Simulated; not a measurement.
```yaml
crystal:
  lattice:
    - [3.42343, 0.00000, 0.00000]
    - [-1.71172, 2.96478, 0.00000]
    - [0.00000, 0.00000, 18.81401]
  atoms:
    - { symbol: Ta, position: [0.00000, 0.00000, 0.00001] }
    - { symbol: Ta, position: [0.66667, 0.33333, 0.33334] }
    - { symbol: Ta, position: [0.33333, 0.66667, 0.66667] }
    - { symbol: Se, position: [0.00000, 0.00000, 0.24417] }
    - { symbol: Se, position: [0.66667, 0.33333, 0.57750] }
    - { symbol: Se, position: [0.33333, 0.66667, 0.91083] }
    - { symbol: Se, position: [0.33333, 0.66667, 0.08950] }
    - { symbol: Se, position: [0.00000, 0.00000, 0.42283] }
    - { symbol: Se, position: [0.66667, 0.33333, 0.75616] }
```

Space group R3m; a structure from a database of computed crystals, not necessarily the ambient phase; computed without spin polarisation.

These are results of DFT PBE+D3(BJ), scalar-relativistic, plane waves, PAW, not measurements.

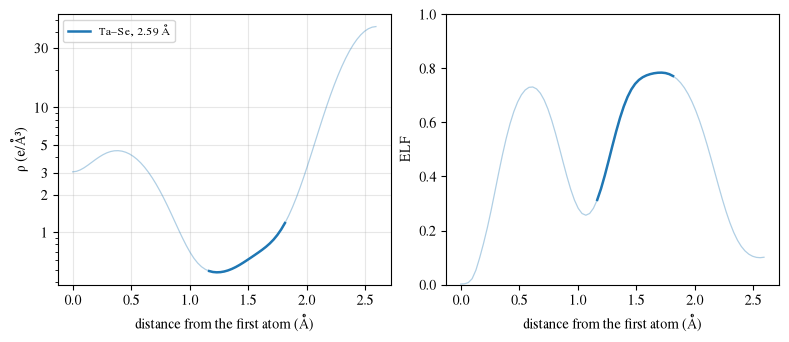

TaSe₂. Valence electron density and electron localisation function along straight lines between neighbouring atoms. Thin, pale parts lie inside the atomic spheres.

In a PAW calculation such maps are meaningful between the atoms, not at the nuclei.

Q: What can be read from the curves?

A: Ta–Se (2.59 Å): the density is about 0.49 e/Å³ at the midpoint; the ELF is about 0.50 at the midpoint.

Cost: the run behind this (3 atoms in its input) needed 48 s on 2 threads of Arm Neoverse V2, with a peak memory of 0.74 GiB. Command: `dft run input.yaml --threads 2 --pin off --max-ram 5120MiB --backend cpu --events-out ev --progress --plain --runs-dir out`. The host was shared with other jobs. The program was a development build.
